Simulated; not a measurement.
# Spectral function of monolayer BaC₂

A single sheet of BaC₂, cut from the crystal (space group I4/mmm), with relaxed atoms (a = 4.407 Å in the plane). On the left, the states along lines of the zone; on the right, cuts at fixed wave vector, each scaled to its own maximum. Calculated with the LDA functional (a plane-wave cutoff of 420 eV and 6 × 6 × 1 k-points). Zero is the highest filled state on the path.

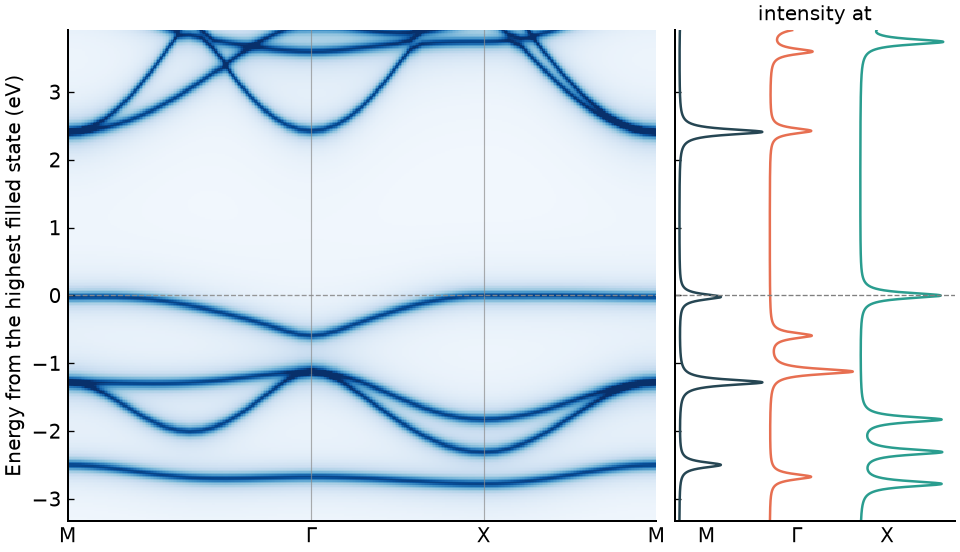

The highest filled state on the path lies at X, the lowest empty one at M: an indirect gap of 2.41 eV, with 2.43 eV for the smallest vertical step, at M. The two differ so little that spin–orbit coupling, another lattice constant or another functional could make the gap direct. Read downwards, the filled peaks at M begin at −0.02, −1.28 and −2.50 eV.

For this picture levels are drawn 100 meV wide (full width at half height), and joined by number between the computed points, so a crossing can look like a narrow gap; dark means much weight. Kohn–Sham levels stand in for the energies that photoemission would measure, and matrix elements, which fade or hide some bands in a real spectrum, are left out. Photoemission itself sees only the part below zero. Whether BaC₂ takes this crystal structure at room conditions isn't tested here. Gaps from this functional are too small as a rule. Spin–orbit coupling is left out.

Cost of the run (SCF, states at listed k-points, fields at the nuclei and DOS, LDA, BaC2, 3 atoms, k-mesh 6×6×1, cutoff 420 eV): 5.2 s of wall time on 8 threads of Arm Neoverse N1, shared host.
